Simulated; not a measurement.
# Run report: Al₂Cu, single-point calculation

Al₂Cu (P4/mmm, 3 atoms in the cell), computed with DFT, PBE, plane waves, PAW, no spin polarisation.

The structure derives from a Materials Project entry.

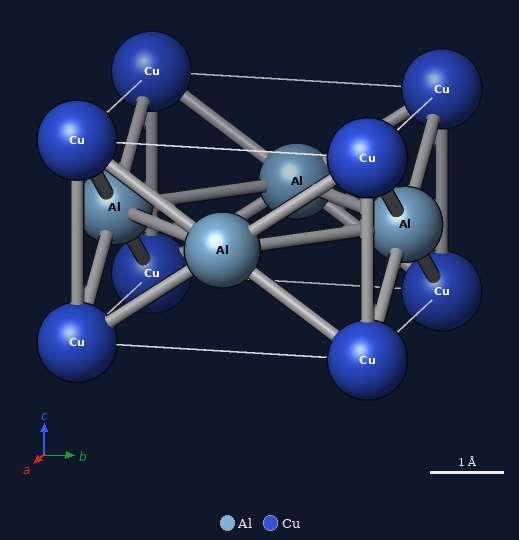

*The structure as given in the input (ball-and-stick view of the cell of the calculation, seen slightly off an axis).*

Results in brief

- outcome: converged
- space group (tolerance 0.01 Å): P4/mmm (123)
- electrons treated: 25
- free energy: −7700.2711 eV
- Fermi energy: 9.246 eV
- gap on the k-point mesh: none (metallic)
- pressure: −0.03 GPa
- largest force (length of the vector): under 0.001 eV/Å
- hardware: 1 thread of Intel Xeon (Granite Rapids), 192 GiB of memory available, shared host
- wall time: 15 s
- peak memory: 0.76 GiB

Remarks

Settings chosen away from the usual ones: kpoints.mp_grid.grid set to [18, 18, 24] (from [12, 12, 16]).

The input
```yaml
crystal:
  lattice:
    - [4.1335526218, 0.0, 0.0]
    - [0.0, 4.1335526218, 0.0]
    - [0.0, 0.0, 2.8692834622]
  atoms:
    - { symbol: Al, position: [0.5, 0.0, 0.5] }
    - { symbol: Al, position: [0.0, 0.5, 0.5] }
    - { symbol: Cu, position: [0.0, 0.0, 0.0] }
basis:
  ecutwfc: 420
kpoints:
  mp_grid: { grid: [18, 18, 24] }
hamiltonian:
  xc: pbe
scf:
  occupations: { method: gaussian, width: 0.1 }
output:
  forces: true
  eigenvalues: true
  stress: true
```

Run as:
```bash
dft run input.yaml --threads 1 --pin off --max-ram 2560MiB --backend cpu --events-out ev --progress --plain --runs-dir out
```

The program's output
```
Engine: dft, x86_64-unknown-linux-gnu
Pseudopotentials: kind: paw
Pseudopotential: Al, paw, valence charge 3, recommended cutoff 420 eV (normal), Al.paw
Pseudopotential: Cu, paw, valence charge 19, recommended cutoff 420 eV (normal), Cu.paw
Functional definition: PBE
  parameter kappa = 0.804
  parameter beta = 0.06672455060314922
  exchange = pbe_x(kappa = kappa, mu = beta*pi^2/3)
  correlation = pbe_c(beta = beta)
Crystal: 3 atoms, lattice volume = 49.025 Å³
Basis set: ecut = 420 eV, 961 PW (Γ), exchange–correlation on 60×60×40 points (8 copies of the dense FFT grid, shifted against one another)
Bands: 17, of which v1, the nominal top of the filled ones, is band 13 counted from 1 (12 counted from 0)
Symmetry: 16 space group operations
Space group: P4/mmm (ITA 123), of the structure as read, at distance tolerance 3.7e-5 Å
k-points: 715 of 7776
Non-local potential: Al, projectors of the file, l = 0: 2, l = 1: 2, l = 2: 1
Non-local potential: Cu, projectors of the file, l = 0: 3, l = 1: 2, l = 2: 3, l = 3: 1
PAW form: soft (Blöchl's): semilocal exchange-correlation on the pseudo side does not see the compensation charge
PAW one-centre angular grid: Al, 110 points (default); XC on 64 Gauss nodes
PAW one-centre angular grid: Cu, 590 points (default); XC on 64 Gauss nodes
Initial density: superposition of atomic densities (neutral atoms: chi_scale 0, normalization atom), corrected by the library's trained network
Initial wavefunctions: pseudopotential atomic-orbital guess
Functional: x = pbe(κ = 0.804, μ = 0.2195149727645171), c = pbe(β = 0.06672455060314922)
SCF iter   1: F=—  HF=-7700.272880 eV  |F-HF|=—  |Δ(HF+E_count)|=         —  Δρ=4.73e-3  dr2=1.13e-2  ethr=1.77e-3  ⟨swp⟩=5.2  Hψ=61460  notcnv=0
preconditioner: auto → Kerker (q_TF=auto, 2.439 Å⁻¹)  [metal: Δε(μ)=0.008 eV  Ē_g=8.016 eV  σ=0.100 eV  W_gap=0.04  n_scr=10 (ndim 8)  ℏωp=21.9 eV  f_vac=0.000  D(μ)=0.90/eV (n_scr^D=4)]
SCF iter   2: F=—  HF=-7700.271536 eV  |F-HF|=—  |Δ(HF+E_count)|=   1.34e-3  Δρ=1.25e-3  dr2=1.91e-3  ethr=4.51e-5  ⟨swp⟩=1.8  Hψ=20804  notcnv=0
SCF iter   3: F=—  HF=-7700.271143 eV  |F-HF|=—  |Δ(HF+E_count)|=   3.92e-4  Δρ=1.06e-3  dr2=1.01e-3  ethr=7.63e-6  ⟨swp⟩=2.0  Hψ=17446  notcnv=0
SCF iter   4: F=—  HF=-7700.270958 eV  |F-HF|=—  |Δ(HF+E_count)|=   1.85e-4  Δρ=3.04e-4  dr2=6.11e-5  ethr=4.04e-6  ⟨swp⟩=2.2  Hψ=15396  notcnv=0
SCF iter   5: F=—  HF=-7700.271069 eV  |F-HF|=—  |Δ(HF+E_count)|=   1.11e-4  Δρ=8.98e-5  dr2=2.88e-6  ethr=2.44e-7  ⟨swp⟩=2.2  Hψ=17242  notcnv=0
SCF iter   6: F=—  HF=-7700.271072 eV  |F-HF|=—  |Δ(HF+E_count)|=   2.91e-6  Δρ=2.98e-5  dr2=7.71e-7  ethr=1.15e-8  ⟨swp⟩=2.0  Hψ=16204  notcnv=0
SCF iter   7: F=-7700.271072 eV  HF=-7700.271072 eV  |F-HF|=1.65e-8  |Δ(HF+E_count)|=   1.49e-7  Δρ=6.83e-6  dr2=3.32e-8  ethr=4.00e-10  ⟨swp⟩=3.9  Hψ=49598  notcnv=0
SCF 1 converged in 7 iterations: F = -7700.271072 eV  dr2 = 3.32e-8
  greatest PAW one-centre occupation: 1.000 electrons in one spin orbital (limit 2), on the Cu atom at site 2 (counted from 0), in its partial waves of l = 0
```

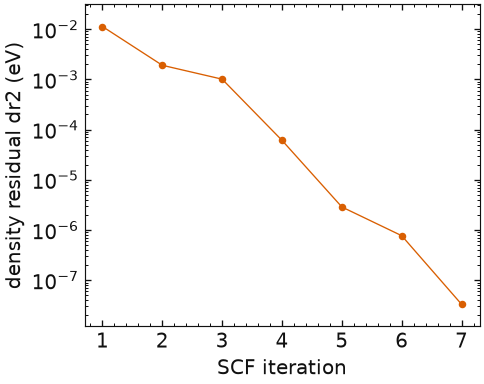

*Convergence of the self-consistent field: density residual dr2 against the SCF iteration.*

The residual falls at every step.

```
SCF converged after 7 iterations
Free energy (F): -7700.271072 eV
Harris-Foulkes:  -7700.271072 eV  (|F-HF|=1.65e-8)
Internal energy: -7700.266577 eV  (E = F + TS)
E sigma→0 (E₀):  -7700.268824 eV
Entropy (-TS):   -0.004495 eV (-1.498 meV/atom)
Fermi energy:    9.246033 eV
--- Per-component energies (eV) ---
  E_band       = -499.061125
  E_kinetic    = 344.815198
  E_local      = -6200.412685  (includes V_loc(G=0)·N_el)
  E_nonlocal   = 404.852770
  E_hartree    = 2788.306842
  E_xc         = -169.299669
  E_vxc        = -173.912288  (∫ρ·V_xc dr)
  E_paw        = -2593.085618  (= ΣΔE_a)
  E_vpaw       = -451.016944  (= ΣTr[D̂ρ^β])
  E_aug_tail   = 0.000257  (compensation charges beyond the density's cutoff)
  E_ewald      = -2275.443671
  E_smearing   = -0.004495  (= −TS)
  E_closure    = 0.000000  (closes the sum)
  Σ components = -7700.271072   (vs F -7700.271072, Δ=0.00e0)
--- Forces (eV/Å), atoms counted from 1 ---
  atom   1  Al     0.00000000     0.00000000     0.00000000
  atom   2  Al    -0.00000000    -0.00000000     0.00000000
  atom   3  Cu     0.00000000    -0.00000000     0.00000000
  max |Σ_I F_I| component: 1.57e-30 eV/Å
--- Stress (GPa, compression-positive) ---
       -0.133465       0.000000       0.000000
        0.000000      -0.133465       0.000000
        0.000000       0.000000       0.177193
  P = ⅓ Tr σ = -0.0299 GPa (-0.299 kbar)
--- Band table (eV; the first three rows and the last of 715) ---
  k-point 0: bands = ["-104.7451", "-62.1070", "-62.1070", "-62.0820", "-1.2374", "3.8687", "4.4231", "5.0813", "5.3093", "5.3093", "6.8325", "6.8325", "9.0572", "10.1084", "15.2340", "15.2340", "15.5128"]
  k-point 1: bands = ["-104.7451", "-62.1070", "-62.1070", "-62.0822", "-1.2054", "3.8803", "4.4357", "5.0845", "5.2727", "5.2727", "6.8948", "6.8948", "9.0742", "10.1280", "14.7596", "15.2629", "15.2629"]
  k-point 2: bands = ["-104.7450", "-62.1070", "-62.1070", "-62.0829", "-1.1095", "3.9145", "4.4726", "5.0938", "5.1776", "5.1776", "7.0673", "7.0673", "9.1258", "10.1868", "13.6668", "15.3486", "15.3486"]
  k-point 714: bands = ["-104.7443", "-62.1060", "-62.1060", "-62.0957", "3.7692", "3.7692", "5.0372", "5.0881", "5.4145", "5.8462", "6.9941", "6.9941", "8.4517", "8.4670", "9.2212", "9.2212", "11.7097"]
```
